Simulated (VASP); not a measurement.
# Cu on the Al site in ScAl3

Wanted: what Cu on the Al site costs in ScAl3 and how the lattice relaxes round it. The start is a computed cell from the Materials Project.

Main program and level: VASP 6.6.1; LDA; plane waves and PAW (Sc_sv, Al), in the first sound run; inputs show where later runs differ.

**1. The host crystal**

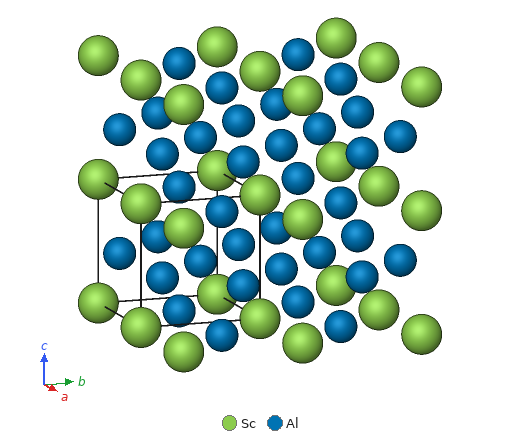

The starting structure, seen slightly off an axis (scandium green, aluminium blue). 2×2×2 cells are drawn. Some periodic images of atoms are drawn too.

**2. Relaxing the host crystal**

First cell and atoms are relaxed at a raised cutoff, so that later runs start from this functional's own cell.

Contents of INCAR:

```
SYSTEM = ScAl3
PREC = Accurate
ENCUT = 350
EDIFF = 1E-06
NELM = 120
ISMEAR = 1
SIGMA = 0.15
LREAL = .FALSE.
ALGO = Normal
GGA = CA
NBANDS = 16
LASPH = .TRUE.
LORBIT = 11
LWAVE = .FALSE.
LCHARG = .FALSE.
KPAR = 4
IBRION = 2
NSW = 40
ISIF = 3
EDIFFG = -0.02
POTIM = 0.4
```

Contents of POSCAR:

```
ScAl3
1.0
    4.0878065700      0.0000000000      0.0000000000
    0.0000000000      4.0878065700      0.0000000000
    0.0000000000      0.0000000000      4.0878065700
Sc Al
1 3
Direct
    0.0000000000      0.0000000000      0.0000000000
    0.5000000000      0.5000000000      0.0000000000
    0.0000000000      0.5000000000      0.5000000000
    0.5000000000      0.0000000000      0.5000000000
```

Contents of KPOINTS:

```
Automatic mesh
0
Gamma
6 6 6
0 0 0
```

The projector-augmented-wave data sets are Sc_sv and Al (LDA family, release 64).

Launch:

```console
$ mpirun -np 4 vasp_std
```

Output:

```text
[banner, memory and clock lines left out]
running    4 mpi-ranks, on    1 nodes
 distrk:  each k-point on    1 cores,    4 groups
 distr:  one band on    1 cores,    1 groups

 POSCAR found type information on POSCAR ScAl
 POSCAR found :  2 types and       4 ions
 LDA part: xc-table for (Slater(with rela. corr.)+CA(PZ))
 , standard interpolation
 POSCAR, INCAR and KPOINTS ok, starting setup
 FFT: planning ... GRIDC
 FFT: planning ... GRID_SOFT
 FFT: planning ... GRID
 WAVECAR not read
 entering main loop
       N       E                     dE             d eps       ncg     rms          rms(c)
DAV:   1     0.846368526371E+02    0.84637E+02   -0.68013E+03   656   0.840E+02
DAV:   2    -0.179025728268E+02   -0.10254E+03   -0.10048E+03   704   0.279E+02
DAV:   3    -0.221910175376E+02   -0.42884E+01   -0.41911E+01  1008   0.496E+01
DAV:   4    -0.222547204846E+02   -0.63703E-01   -0.63475E-01   872   0.602E+00
DAV:   5    -0.222559989717E+02   -0.12785E-02   -0.12784E-02   928   0.788E-01    0.898E+00
DAV:   6    -0.213261154004E+02    0.92988E+00   -0.44204E+00  1064   0.236E+01    0.311E+00
DAV:   7    -0.212705527115E+02    0.55563E-01   -0.11015E-01   984   0.292E+00    0.187E+00
DAV:   8    -0.212435300505E+02    0.27023E-01   -0.43448E-02  1112   0.172E+00    0.261E-01
DAV:   9    -0.212432329460E+02    0.29710E-03   -0.82872E-03  1032   0.112E+00    0.175E-01
DAV:  10    -0.212429045253E+02    0.32842E-03   -0.12000E-03  1096   0.383E-01    0.598E-02
DAV:  11    -0.212429033450E+02    0.11803E-05   -0.18340E-05   736   0.290E-02    0.281E-02
DAV:  12    -0.212428908343E+02    0.12511E-04   -0.71771E-05  1064   0.102E-01    0.365E-03
DAV:  13    -0.212428909925E+02   -0.15812E-06   -0.11960E-06   600   0.123E-02
   1 F= -.21242891E+02 E0= -.21241940E+02  d E =-.212429E+02
 curvature:   0.00 expect dE= 0.000E+00 dE for cont linesearch  0.000E+00
 trial: gam= 0.00000 g(F)=  0.000E+00 g(S)=  0.753E-01 ort = 0.000E+00 (trialstep = 0.100E+01)
 search vector abs. value=  0.753E-01
 bond charge predicted
       N       E                     dE             d eps       ncg     rms          rms(c)
DAV:   1    -0.215511597449E+02   -0.30827E+00   -0.75571E+00   792   0.409E+01    0.419E+00
DAV:   2    -0.212991822907E+02    0.25198E+00   -0.13226E+00   928   0.152E+01    0.810E-01
DAV:   3    -0.212829392562E+02    0.16243E-01   -0.33867E-02   928   0.140E+00    0.482E-01
DAV:   4    -0.212771561803E+02    0.57831E-02   -0.13255E-02   776   0.131E+00    0.223E-01
DAV:   5    -0.212770673515E+02    0.88829E-04   -0.66804E-04   840   0.240E-01    0.279E-02
DAV:   6    -0.212770643687E+02    0.29828E-05   -0.50274E-05   976   0.868E-02    0.236E-02
DAV:   7    -0.212770646095E+02   -0.24080E-06   -0.31655E-06   776   0.242E-02
   2 F= -.21277065E+02 E0= -.21277015E+02  d E =-.341736E-01
 trial-energy change:   -0.034174  1 .order   -0.033675   -0.075296    0.007945
 step:   0.9076(harm=  0.9046)  dis= 0.00000  next Energy=   -21.277431 (dE=-0.345E-01)
 bond charge predicted
       N       E                     dE             d eps       ncg     rms          rms(c)
DAV:   1    -0.212799980771E+02   -0.29337E-02   -0.67846E-02   808   0.384E+00    0.409E-01
DAV:   2    -0.212777563494E+02    0.22417E-02   -0.15945E-02   944   0.165E+00    0.757E-02
DAV:   3    -0.212775712464E+02    0.18510E-03   -0.59925E-04  1040   0.197E-01    0.465E-02
DAV:   4    -0.212775149900E+02    0.56256E-04   -0.13143E-04   824   0.113E-01    0.192E-02
DAV:   5    -0.212775141383E+02    0.85168E-06   -0.81159E-06  1000   0.292E-02
   3 F= -.21277514E+02 E0= -.21277428E+02  d E =-.346231E-01
 curvature:  -0.45 expect dE=-0.892E-06 dE for cont linesearch -0.892E-06
 trial: gam= 0.00000 g(F)=  0.400E-69 g(S)=  0.198E-05 ort =-0.386E-03 (trialstep = 0.982E+00)
 search vector abs. value=  0.198E-05
 reached required accuracy - stopping structural energy minimisation
```

The job ended after 17 s (4 MPI ranks of AMD EPYC 7R43, shared host; peak memory 0.45 GiB; 66 s of CPU time).

The logs omit lines about the potential files and the build; timing stands in the text.

From OUTCAR (step 2):

```text
ion  position               nearest neighbor table
   1  0.000  0.000  0.000-   2 2.89   3 2.89   4 2.89   3 2.89   4 2.89   2 2.89   3 2.89   3 2.89
                             2 2.89   4 2.89   4 2.89   2 2.89
   2  0.500  0.500  0.000-   1 2.89   3 2.89   4 2.89   3 2.89   4 2.89   1 2.89   4 2.89   4 2.89
                             1 2.89   3 2.89   3 2.89   1 2.89
   3  0.000  0.500  0.500-   1 2.89   2 2.89   4 2.89   1 2.89   2 2.89   1 2.89   4 2.89   1 2.89
                             2 2.89   4 2.89   2 2.89   4 2.89
   4  0.500  0.000  0.500-   1 2.89   2 2.89   3 2.89   1 2.89   2 2.89   2 2.89   3 2.89   2 2.89
                             1 2.89   3 2.89   1 2.89   3 2.89

  LATTYP: Found a simple cubic cell.
 ALAT       =     4.0878065700

 Subroutine GETGRP returns: Found 48 space group operations
 (whereof 48 operations were pure point group operations)

The static configuration has the point symmetry O_h .

 Found     20 irreducible k-points:

   k-points           NKPTS =     20   k-points in BZ     NKDIM =     20   number of bands    NBANDS=     16

   dimension x,y,z NGX =    28 NGY =   28 NGZ =   28
   dimension x,y,z NGXF=    56 NGYF=   56 NGZF=   56

   ENCUT  =  350.0 eV  25.72 Ry    5.07 a.u.   6.24  6.24  6.24*2*pi/ulx,y,z

   NELECT =      20.0000    total number of electrons

 k-points in reciprocal lattice and weights: Automatic mesh
   0.00000000  0.00000000  0.00000000       0.005
   0.16666667  0.00000000  0.00000000       0.028
   0.33333333  0.00000000  0.00000000       0.028
   0.50000000  0.00000000  0.00000000       0.014
   0.16666667  0.16666667  0.00000000       0.056
   0.33333333  0.16666667  0.00000000       0.111
   0.50000000  0.16666667  0.00000000       0.056
   0.33333333  0.33333333  0.00000000       0.056
   0.50000000  0.33333333  0.00000000       0.056
[...]
0.50000000  0.50000000  0.33333333       0.028
   0.50000000  0.50000000  0.50000000       0.005

 average (electrostatic) potential at core
       1 -42.6388       2 -70.9344       3 -70.9344       4 -70.9344

 E-fermi :   7.5827

 k-point     1 :       0.0000    0.0000    0.0000
  band No.  band energies     occupation
    ...
      6       4.7530      2.00000
      7       4.7530      2.00000
      8       5.6545      2.00000
      9       5.6545      2.00000
     10       5.6545      2.00000
     11       8.7335     -0.00000
     12       8.7335     -0.00000
     13       8.7335     -0.00000
     14       8.7480     -0.00000
     15      12.4600      0.00000
    ...

 k-point     2 :       0.1667    0.0000    0.0000
  band No.  band energies     occupation
    ...
      6       3.2380      2.00000
      7       4.9521      2.00000
      8       5.6662      2.00000
      9       5.6662      2.00000
     10       6.5594      2.00000
     11       8.6245     -0.00000
     12       8.6245     -0.00000
     13       8.8144     -0.00000
     14       9.6893     -0.00000
     15      10.8978      0.00000
    ...

 k-point     3 :       0.3333    0.0000    0.0000
  band No.  band energies     occupation
    ...
      5      -1.7333      2.00000
      6       1.3226      2.00000
      7       5.4758      2.00000
      8       5.6751      2.00000
      9       5.6751      2.00000
     10       7.7192     -0.02616
     11       8.5282     -0.00000
     12       8.5282     -0.00000
     13       8.9897     -0.00000
     14       9.2644     -0.00000
    ...

  Total        0.0082606      0.0082606      0.0082606     -0.0000000      0.0000000     -0.0000000
  in kB        0.2022000      0.2022000      0.2022000     -0.0000000      0.0000000     -0.0000000
  external PRESSURE =       0.2022000 kB  Pullay stress =       0.0000000 kB

  energy-cutoff  :      350.00
  volume of cell :       65.45
      direct lattice vectors                 reciprocal lattice vectors
     4.030073670  0.000000000  0.000000000     0.248134422 -0.000000000  0.000000000
     0.000000000  4.030073670  0.000000000     0.000000000  0.248134422  0.000000000
    -0.000000000  0.000000000  4.030073670    -0.000000000 -0.000000000  0.248134422

 POSITION                                       TOTAL-FORCE (eV/Angst)
 -----------------------------------------------------------------------------------
      0.00000      0.00000      0.00000         0.000000      0.000000      0.000000
      2.01504      2.01504      0.00000         0.000000      0.000000      0.000000
      0.00000      2.01504      2.01504        -0.000000      0.000000      0.000000
      2.01504      0.00000      2.01504         0.000000      0.000000      0.000000
 -----------------------------------------------------------------------------------
    total drift:                               -0.000000     -0.000000     -0.000000

  FREE ENERGIE OF THE ION-ELECTRON SYSTEM (eV)
  ---------------------------------------------------
  free  energy   TOTEN  =       -21.2775141383 eV

  energy  without entropy=      -21.2772543028  energy(sigma->0) =      -21.27742753

 reached required accuracy - stopping structural energy minimisation

 total charge
# of ion       s       p       d       tot
------------------------------------------
    1        2.193   6.153   1.382   9.727
    2        0.427   0.404   0.000   0.831
    3        0.427   0.404   0.000   0.831
    4        0.427   0.404   0.000   0.831
--------------------------------------------------
tot          3.474   7.365   1.382  12.220

[... 3 further parts left out ...]
```

The k-mesh is coarse for a metal. The run keeps the 48 symmetry operations of its start, so it cannot find a distortion of lower symmetry.

Relaxation path:

```
step  energy less that of the first step (eV)  largest force (eV/Å)  pressure (GPa)  volume (Å³)
   1                                   0.0000                0.0000           -3.78        68.31
   2                                  -0.0342                0.0000            0.42        65.17
   3                                  -0.0346                0.0000            0.02        65.45
```

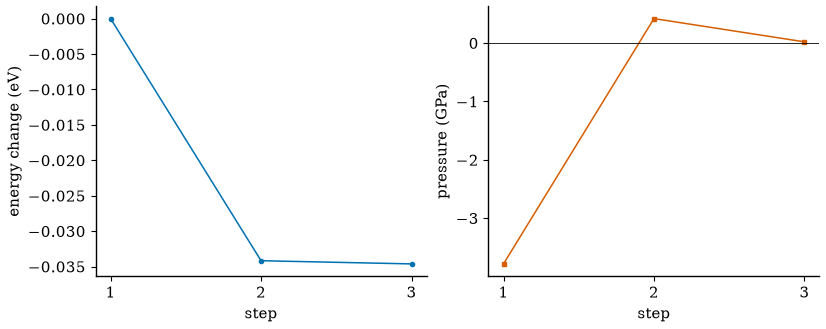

Energy and pressure along the relaxation.

| conventional cell, symmetrised | before | after | change |
| --- | --- | --- | --- |
| a (Å) | 4.088 | 4.030 | -1.4 % |
| b (Å) | 4.088 | 4.030 | -1.4 % |
| c (Å) | 4.088 | 4.030 | -1.4 % |
| volume (Å³/atom) | 17.08 | 16.36 | -4.2 % |

The relaxed structure:

```xyz
4
Lattice="4.0301 0.0000 0.0000 0.0000 4.0301 0.0000 0.0000 0.0000 4.0301" Properties=species:S:1:pos:R:3 pbc="T T T"
Sc    0.0000    0.0000    0.0000
Al    2.0150    2.0150    0.0000
Al    0.0000    2.0150    2.0150
Al    2.0150    0.0000    2.0150
```

Numbers from this step:

```
electronic steps        : 25
electrons               : 20
free energy (TOTEN)     : -21.28 eV
energy at zero smearing : -21.28 eV
Fermi energy            : 7.583 eV
metallic                : yes
```

The run ended after 3 ionic steps, 0.035 eV below its first step, once forces and stress met EDIFFG = -0.02.

[end of part 1 of 6]

[Lines on the potential files, build, host, timing and source positions are cut from VASP's logs without a mark.]

[Logs are printed without paths, hosts, clocks, repeated set-up lines and the standing remarks that a program may print on its own settings, such as how far it seeks lower states.]

[Hosts, paths, dates, database ids (printed as entryN), source tags and the programs' standing remarks are cut or masked in the printed files.]

[Runs that stopped without an error message from VASP are left out.]

[In band tables of VASP the shares of atoms and orbitals are scaled to a sum of 1 inside the atoms' spheres.]
